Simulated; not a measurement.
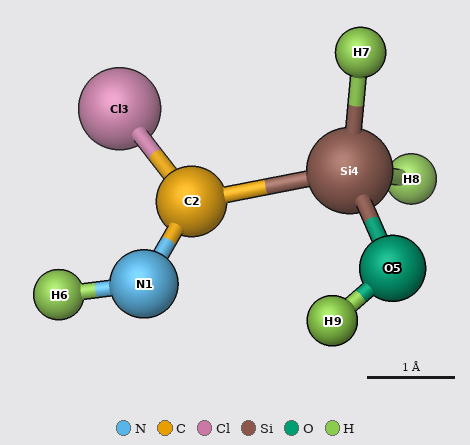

The starting structure (ball-and-stick view, seen at a tilt; atoms are numbered from 1 in the order of the input). Bond lengths as drawn: C–Cl 1.77 Å, C–N 1.25 Å, C–Si 1.90 Å, H–N 1.02 Å, H–O 0.96 Å, H–Si 1.48 Å and O–Si 1.63 Å.

## Molecular dynamics of CH$_{4}$ClNOSi (part 1 of 2)

- system: CH$_{4}$ClNOSi, SMILES N=C(Cl)[SiH2]O
- method: RKS BLYP/6-31G*

The geometry comes from this level: PBE0-D4/def2-TZVP. Figures and captions count atoms from 1; the log counts them from 0 in places.

**Input**
```yaml
crystal:
  periodic: [false, false, false]
  atoms:
    - {symbol: N, position_ang: [-1.007744, 0.269949, 1.263262]}
    - {symbol: C, position_ang: [0.059083, 0.565362, 0.679223]}
    - {symbol: Cl, position_ang: [1.180836, 1.806884, 1.248742]}
    - {symbol: Si, position_ang: [0.545684, -0.342082, -0.912297]}
    - {symbol: O, position_ang: [-0.657766, -1.412439, -1.191397]}
    - {symbol: H, position_ang: [-1.196573, 0.803632, 2.111808]}
    - {symbol: H, position_ang: [1.848867, -1.011412, -0.689714]}
    - {symbol: H, position_ang: [0.670092, 0.655656, -2.000808]}
    - {symbol: H, position_ang: [-1.353979, -1.381850, -0.525918]}
basis:
  gaussian: {orbitals: "6-31G*"}
hamiltonian: {xc: {name: BLYP}}
md: {timestep: 0.5 fs, n_steps: 30, ensemble: nvt_nose_hoover, temperature: 700, initial_velocities: maxwell_boltzmann, seed: 409}
```

Run on 4 threads of Intel Xeon @ 2.80GHz, 23 GiB of memory available, shared host.

Launched with:
```bash
dft run in.yaml --threads 4 --pin off --events-out ev --progress --plain --max-ram 10444MiB
```

**The program's output**
```
Functional definition: BLYP
  name "BLYP"
  cite "Becke, Phys. Rev. A 38, 3098 (1988) doi:10.1103/PhysRevA.38.3098"
  cite "Lee, Yang & Parr, Phys. Rev. B 37, 785 (1988) doi:10.1103/PhysRevB.37.785"
  parameter beta = 0.0042
  parameter a = 0.04918
  parameter b = 0.132
  parameter c = 0.2533
  parameter d = 0.349
  exchange = b88_x(beta = beta)
  correlation = lyp_c(a = a, b = b, c = c, d = d)
1087 factors; their error is unknown
mean field evaluation 1: about -25025.7040 eV, gradient 7.8e1 eV
mean field evaluation 2: about -24963.9717 eV, gradient 1.8e2 eV
mean field evaluation 4: about -25036.2941 eV, gradient 2.3e1 eV
mean field evaluation 8: about -25037.4593 eV, gradient 2.0e-1 eV
mean field evaluation 16: about -25037.3845 eV, gradient 4.2e-4 eV
mean field -25037.38449490 eV, -920.1069092388 hartree, gradient 2.4e-5 eV, S^2 0.000000; 0 other end points of the search recorded, 0 dependent functions left out
the calculation of the forces begins
reference -25037.38481219 eV, -920.1069208990 hartree; 28, 28 occupied and 63, 63 virtual orbitals, 1087 factors
md step     0: t =     0.00 fs  T =   700.0 K  F+E_penalty+E_count = -25037.38449490 eV  E_kin = 0.633374 eV  conserved = -25036.75112090 eV  (29 SCF iters)
these checks for a lower state are left out or cut short: starts, cluster_reference, orbital_swaps, neighbouring_geometries, increment
1087 factors; their error is unknown
mean field -25037.39325650 eV, -920.1072312219 hartree, gradient 8.8e-6 eV, S^2 0.000000; 0 other end points of the search recorded, 0 dependent functions left out
the calculation of the forces begins
reference -25037.39357353 eV, -920.1072428721 hartree; 28, 28 occupied and 63, 63 virtual orbitals, 1087 factors
md step     1: t =     0.50 fs  T =   709.7 K  F+E_penalty+E_count = -25037.39325650 eV  E_kin = 0.642110 eV  conserved = -25036.75114643 eV  (33 SCF iters)
[... from here on the SCF iterations and repeated set-up lines of each step are left out, up to the last step ...]
md step     2: t =     1.00 fs  T =   692.9 K  F+E_penalty+E_count = -25037.37764515 eV  E_kin = 0.626967 eV  conserved = -25036.75067768 eV  (33 SCF iters)
md step     3: t =     1.50 fs  T =   656.6 K  F+E_penalty+E_count = -25037.34409572 eV  E_kin = 0.594062 eV  conserved = -25036.75003356 eV  (33 SCF iters)
md step     4: t =     2.00 fs  T =   611.0 K  F+E_penalty+E_count = -25037.30229625 eV  E_kin = 0.552856 eV  conserved = -25036.74944184 eV  (33 SCF iters)
md step     5: t =     2.50 fs  T =   566.4 K  F+E_penalty+E_count = -25037.26149916 eV  E_kin = 0.512487 eV  conserved = -25036.74901880 eV  (33 SCF iters)
md step     6: t =     3.00 fs  T =   530.1 K  F+E_penalty+E_count = -25037.22846492 eV  E_kin = 0.479666 eV  conserved = -25036.74881496 eV  (33 SCF iters)
md step     7: t =     3.50 fs  T =   505.8 K  F+E_penalty+E_count = -25037.20649640 eV  E_kin = 0.457675 eV  conserved = -25036.74885207 eV  (33 SCF iters)
md step     8: t =     4.00 fs  T =   492.9 K  F+E_penalty+E_count = -25037.19503119 eV  E_kin = 0.445948 eV  conserved = -25036.74913430 eV  (33 SCF iters)
md step     9: t =     4.50 fs  T =   486.4 K  F+E_penalty+E_count = -25037.18964610 eV  E_kin = 0.440097 eV  conserved = -25036.74962636 eV  (33 SCF iters)
md step    10: t =     5.00 fs  T =   478.2 K  F+E_penalty+E_count = -25037.18278541 eV  E_kin = 0.432686 eV  conserved = -25036.75020997 eV  (33 SCF iters)
md step    11: t =     5.50 fs  T =   459.0 K  F+E_penalty+E_count = -25037.16583576 eV  E_kin = 0.415343 eV  conserved = -25036.75064150 eV  (33 SCF iters)
md step    12: t =     6.00 fs  T =   422.9 K  F+E_penalty+E_count = -25037.13301047 eV  E_kin = 0.382606 eV  conserved = -25036.75059597 eV  (33 SCF iters)
md step    13: t =     6.50 fs  T =   371.9 K  F+E_penalty+E_count = -25037.08615591 eV  E_kin = 0.336511 eV  conserved = -25036.74988264 eV  (33 SCF iters)
md step    14: t =     7.00 fs  T =   318.9 K  F+E_penalty+E_count = -25037.03708146 eV  E_kin = 0.288589 eV  conserved = -25036.74877755 eV  (33 SCF iters)
md step    15: t =     7.50 fs  T =   282.0 K  F+E_penalty+E_count = -25037.00289212 eV  E_kin = 0.255188 eV  conserved = -25036.74803824 eV  (33 SCF iters)
md step    16: t =     8.00 fs  T =   272.8 K  F+E_penalty+E_count = -25036.99473781 eV  E_kin = 0.246851 eV  conserved = -25036.74827260 eV  (34 SCF iters)
md step    17: t =     8.50 fs  T =   287.6 K  F+E_penalty+E_count = -25037.00909857 eV  E_kin = 0.260264 eV  conserved = -25036.74928083 eV  (30 SCF iters)
md step    18: t =     9.00 fs  T =   310.4 K  F+E_penalty+E_count = -25037.03060603 eV  E_kin = 0.280838 eV  conserved = -25036.75028746 eV  (33 SCF iters)
md step    19: t =     9.50 fs  T =   324.0 K  F+E_penalty+E_count = -25037.04327132 eV  E_kin = 0.293155 eV  conserved = -25036.75072103 eV  (33 SCF iters)
md step    20: t =    10.00 fs  T =   319.9 K  F+E_penalty+E_count = -25037.03930308 eV  E_kin = 0.289457 eV  conserved = -25036.75054510 eV  (33 SCF iters)
md step    21: t =    10.50 fs  T =   299.6 K  F+E_penalty+E_count = -25037.02030261 eV  E_kin = 0.271072 eV  conserved = -25036.75002793 eV  (33 SCF iters)
md step    22: t =    11.00 fs  T =   270.8 K  F+E_penalty+E_count = -25036.99360087 eV  E_kin = 0.245054 eV  conserved = -25036.74944185 eV  (33 SCF iters)
md step    23: t =    11.50 fs  T =   243.3 K  F+E_penalty+E_count = -25036.96809165 eV  E_kin = 0.220134 eV  conserved = -25036.74894860 eV  (34 SCF iters)
md step    24: t =    12.00 fs  T =   225.4 K  F+E_penalty+E_count = -25036.95151820 eV  E_kin = 0.203981 eV  conserved = -25036.74862172 eV  (34 SCF iters)
md step    25: t =    12.50 fs  T =   223.0 K  F+E_penalty+E_count = -25036.94910676 eV  E_kin = 0.201792 eV  conserved = -25036.74849638 eV  (34 SCF iters)
md step    26: t =    13.00 fs  T =   238.2 K  F+E_penalty+E_count = -25036.96286340 eV  E_kin = 0.215550 eV  conserved = -25036.74860200 eV  (33 SCF iters)
md step    27: t =    13.50 fs  T =   269.2 K  F+E_penalty+E_count = -25036.99109936 eV  E_kin = 0.243557 eV  conserved = -25036.74895553 eV  (33 SCF iters)
md step    28: t =    14.00 fs  T =   309.8 K  F+E_penalty+E_count = -25037.02826483 eV  E_kin = 0.280302 eV  conserved = -25036.74952717 eV  (33 SCF iters)
md step    29: t =    14.50 fs  T =   350.5 K  F+E_penalty+E_count = -25037.06560306 eV  E_kin = 0.317160 eV  conserved = -25036.75018836 eV  (33 SCF iters)
these checks for a lower state are left out or cut short: starts, cluster_reference, orbital_swaps, neighbouring_geometries, increment
1087 factors; their error is unknown
mean field -25037.09335694 eV, -920.0962101160 hartree, gradient 9.8e-6 eV, S^2 0.000000; 0 other end points of the search recorded, 0 dependent functions left out
the calculation of the forces begins
reference -25037.09367767 eV, -920.0962219029 hartree; 28, 28 occupied and 63, 63 virtual orbitals, 1087 factors
1087 factors; their error is unknown
mean field evaluation 256: about -25035.7763 eV, gradient 2.5e1 eV
mean field -25037.09335694 eV, -920.0962101160 hartree, gradient 2.2e-5 eV, S^2 0.000000; 1 other end points of the search recorded, 0 dependent functions left out
the calculation of the forces begins
reference -25037.09367767 eV, -920.0962219029 hartree; 28, 28 occupied and 63, 63 virtual orbitals, 1087 factors
md step    30: t =    15.00 fs  T =   380.9 K  F+E_penalty+E_count = -25037.09335694 eV  E_kin = 0.344633 eV  conserved = -25036.75067790 eV  (30 SCF iters)
```

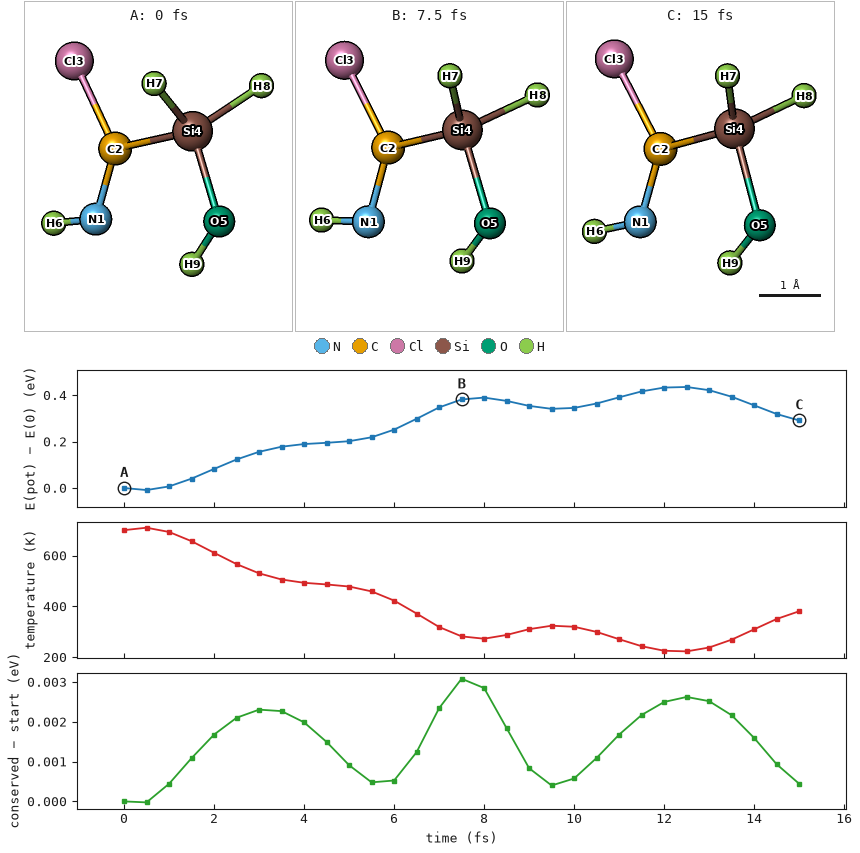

Frames of the molecular dynamics (ball-and-stick, seen at a tilt) above the curves, on which the letters mark them. The trajectory kept here has 31 frames over 15 fs. The temperature starts at 700 K, ranges from 223 to 710 K and averages 288 K over the second half. The potential energy ends 0.291 eV above its first value. The conserved quantity stays within 0.0031 eV. After an unweighted best fit of the last frame on the first, the root-mean-square displacement is 0.17 Å, and H7 has moved furthest (0.37 Å).

```
Total energy: -25037.09367767 eV, -920.0962219029 hartree
Atom 0 at    -1.050093     0.225334     1.221034 Å, force     0.068514     0.490965     0.520797 eV/Å
Atom 1 at     0.017306     0.604484     0.638155 Å, force     0.498491    -0.966163     0.773419 eV/Å
Atom 2 at     1.206505     1.835535     1.280272 Å, force    -0.042610     0.256138     0.106191 eV/Å
Atom 3 at     0.596488    -0.362811    -0.922966 Å, force    -2.770581     0.427478    -1.293907 eV/Å
Atom 4 at    -0.716290    -1.434188    -1.151702 Å, force     0.980538     0.128551     0.227587 eV/Å
Atom 5 at    -1.293084     0.690045     2.138691 Å, force     0.208089    -0.135146    -0.829466 eV/Å
Atom 6 at     1.866454    -0.988660    -1.224541 Å, force     0.880117    -0.460117     0.606849 eV/Å
Atom 7 at     0.463823     0.707036    -1.945446 Å, force     0.262157     0.273949    -0.189794 eV/Å
Atom 8 at    -1.371868    -1.273459    -0.438841 Å, force    -0.084716    -0.015656     0.078324 eV/Å
Dipole moment:     0.019348     0.084331     0.357612 e Å
```

**Trajectory as extended XYZ (Å, eV, eV/Å), 31 frames, from step=0 to step=30**
```
9
Properties=species:S:1:pos:R:3:forces:R:3 step=0 time_fs=0.0 energy=-25037.38449 temperature=700.0
N    -1.0077    0.2699    1.2633   -1.2741  -0.7192   0.2319
C     0.0591    0.5654    0.6792    0.5438  -0.2049  -0.7501
Cl    1.1808    1.8069    1.2487    0.8617   0.9270   0.4037
Si    0.5457   -0.3421   -0.9123    0.5914   0.3666  -0.0655
O    -0.6578   -1.4124   -1.1914   -0.2088  -0.7855  -0.8117
H    -1.1966    0.8036    2.1118   -0.1770   0.2722   0.5051
H     1.8489   -1.0114   -0.6897    0.2165  -0.0633   0.0301
H     0.6701    0.6557   -2.0008    0.0562   0.1633  -0.1481
H    -1.3540   -1.3819   -0.5259   -0.6098   0.0438   0.6045
9
Properties=species:S:1:pos:R:3:forces:R:3 step=1 time_fs=0.5 energy=-25037.39326 temperature=709.7
N    -1.0097    0.2675    1.2608   -1.1962  -0.5813   0.3658
C     0.0576    0.5699    0.6786    0.5965  -0.3155  -0.7935
Cl    1.1811    1.8071    1.2494    0.8328   0.9208   0.4157
Si    0.5474   -0.3430   -0.9109    0.6188   0.3220  -0.1801
O    -0.6583   -1.4122   -1.1913   -0.9155  -0.7729  -0.1005
H    -1.1846    0.8030    2.1152   -0.2197   0.1989   0.4083
H     1.8613   -1.0207   -0.7256    0.0835   0.0207   0.0795
H     0.6552    0.6530   -2.0041    0.0775   0.1805  -0.1256
H    -1.3682   -1.3767   -0.5101    0.1224   0.0269  -0.0697
9
Properties=species:S:1:pos:R:3:forces:R:3 step=2 time_fs=1.0 energy=-25037.37765 temperature=692.9
N    -1.0119    0.2650    1.2584   -1.0986  -0.4138   0.5234
C     0.0561    0.5744    0.6778    0.6200  -0.4251  -0.8148
Cl    1.1815    1.8073    1.2501    0.8025   0.9122   0.4259
Si    0.5491   -0.3438   -0.9096    0.6508   0.2731  -0.3093
O    -0.6589   -1.4120   -1.1913   -1.4998  -0.7524   0.5069
H    -1.1732    0.8028    2.1195   -0.2549   0.1010   0.2701
H     1.8740   -1.0299   -0.7613   -0.0585   0.1087   0.1315
H     0.6404    0.6508   -2.0076    0.0985   0.1889  -0.0944
H    -1.3822   -1.3715   -0.4945    0.7399   0.0073  -0.6392
9
Properties=species:S:1:pos:R:3:forces:R:3 step=3 time_fs=1.5 energy=-25037.34410 temperature=656.6
N    -1.0142    0.2624    1.2560   -0.9776  -0.2277   0.6878
C     0.0549    0.5789    0.6769    0.6141  -0.5346  -0.8144
Cl    1.1819    1.8077    1.2508    0.7718   0.9016   0.4341
Si    0.5510   -0.3446   -0.9083    0.6803   0.2233  -0.4536
O    -0.6598   -1.4120   -1.1911   -1.9270  -0.7242   0.9804
H    -1.1625    0.8029    2.1245   -0.2865  -0.0102   0.1075
H     1.8865   -1.0388   -0.7967   -0.2022   0.1964   0.1867
H     0.6259    0.6490   -2.0114    0.1194   0.1890  -0.0555
H    -1.3943   -1.3663   -0.4804    1.2077  -0.0137  -1.0729
9
Properties=species:S:1:pos:R:3:forces:R:3 step=4 time_fs=2.0 energy=-25037.30230 temperature=611.0
N    -1.0168    0.2598    1.2538   -0.8320  -0.0348   0.8415
C     0.0537    0.5832    0.6758    0.5799  -0.6443  -0.7935
Cl    1.1824    1.8081    1.2515    0.7410   0.8896   0.4404
Si    0.5528   -0.3454   -0.9070    0.7014   0.1753  -0.6118
O    -0.6610   -1.4121   -1.1908   -2.1960  -0.6887   1.3201
H    -1.1524    0.8029    2.1298   -0.3175  -0.1231  -0.0614
H     1.8985   -1.0473   -0.8316   -0.3406   0.2801   0.2453
H     0.6117    0.6476   -2.0154    0.1402   0.1814  -0.0104
H    -1.4036   -1.3612   -0.4688    1.5236  -0.0356  -1.3702
9
Properties=species:S:1:pos:R:3:forces:R:3 step=5 time_fs=2.5 energy=-25037.26150 temperature=566.4
N    -1.0195    0.2571    1.2517   -0.6624   0.1541   0.9694
C     0.0527    0.5874    0.6746    0.5198  -0.7544  -0.7537
Cl    1.1829    1.8085    1.2523    0.7106   0.8765   0.4449
Si    0.5548   -0.3462   -0.9058    0.7093   0.1313  -0.7813
O    -0.6625   -1.4123   -1.1903   -2.3183  -0.6463   1.5369
H    -1.1430    0.8027    2.1349   -0.3498  -0.2272  -0.2200
H     1.9097   -1.0552   -0.8660   -0.4683   0.3565   0.3067
H     0.5978    0.6467   -2.0193    0.1609   0.1674   0.0389
H    -1.4093   -1.3561   -0.4606    1.6982  -0.0579  -1.5418
9
Properties=species:S:1:pos:R:3:forces:R:3 step=6 time_fs=3.0 energy=-25037.22847 temperature=530.1
N    -1.0222    0.2545    1.2498   -0.4719   0.3300   1.0602
C     0.0517    0.5914    0.6732    0.4373  -0.8646  -0.6976
Cl    1.1835    1.8090    1.2531    0.6810   0.8627   0.4478
Si    0.5568   -0.3470   -0.9047    0.7006   0.0928  -0.9587
O    -0.6643   -1.4126   -1.1896   -2.3058  -0.5984   1.6405
H    -1.1345    0.8019    2.1394   -0.3840  -0.3143  -0.3551
H     1.9198   -1.0621   -0.8996   -0.5809   0.4233   0.3700
H     0.5843    0.6462   -2.0232    0.1815   0.1485   0.0906
H    -1.4108   -1.3511   -0.4560    1.7422  -0.0799  -1.5976
9
Properties=species:S:1:pos:R:3:forces:R:3 step=7 time_fs=3.5 energy=-25037.20650 temperature=505.8
N    -1.0251    0.2519    1.2481   -0.2649   0.4859   1.1062
C     0.0509    0.5953    0.6716    0.3368  -0.9744  -0.6277
Cl    1.1841    1.8096    1.2539    0.6522   0.8483   0.4490
Si    0.5588   -0.3478   -0.9036    0.6731   0.0607  -1.1401
O    -0.6665   -1.4129   -1.1887   -2.1643  -0.5472   1.6341
H    -1.1269    0.8003    2.1432   -0.4197  -0.3786  -0.4569
H     1.9284   -1.0681   -0.9323   -0.6754   0.4789   0.4341
H     0.5712    0.6461   -2.0268    0.2019   0.1263   0.1424
H    -1.4082   -1.3464   -0.4552    1.6603  -0.0997  -1.5410
9
Properties=species:S:1:pos:R:3:forces:R:3 step=8 time_fs=4.0 energy=-25037.19503 temperature=492.9
N    -1.0280    0.2495    1.2466   -0.0468   0.6167   1.1035
C     0.0501    0.5989    0.6700    0.2230  -1.0828  -0.5468
Cl    1.1848    1.8102    1.2548    0.6241   0.8333   0.4488
Si    0.5609   -0.3486   -0.9026    0.6257   0.0351  -1.3214
O    -0.6691   -1.4134   -1.1875   -1.8922  -0.4966   1.5121
H    -1.1203    0.7979    2.1458   -0.4561  -0.4164  -0.5193
H     1.9355   -1.0729   -0.9640   -0.7497   0.5222   0.4977
H     0.5587    0.6463   -2.0301    0.2218   0.1027   0.1925
H    -1.4017   -1.3419   -0.4582    1.4502  -0.1142  -1.3670
```

The run behind this (9 atoms in its input) took 23 s (wall time) on 4 threads of Intel Xeon at 2.8 GHz. The machine was shared, so the time is rough. The program was a development build.
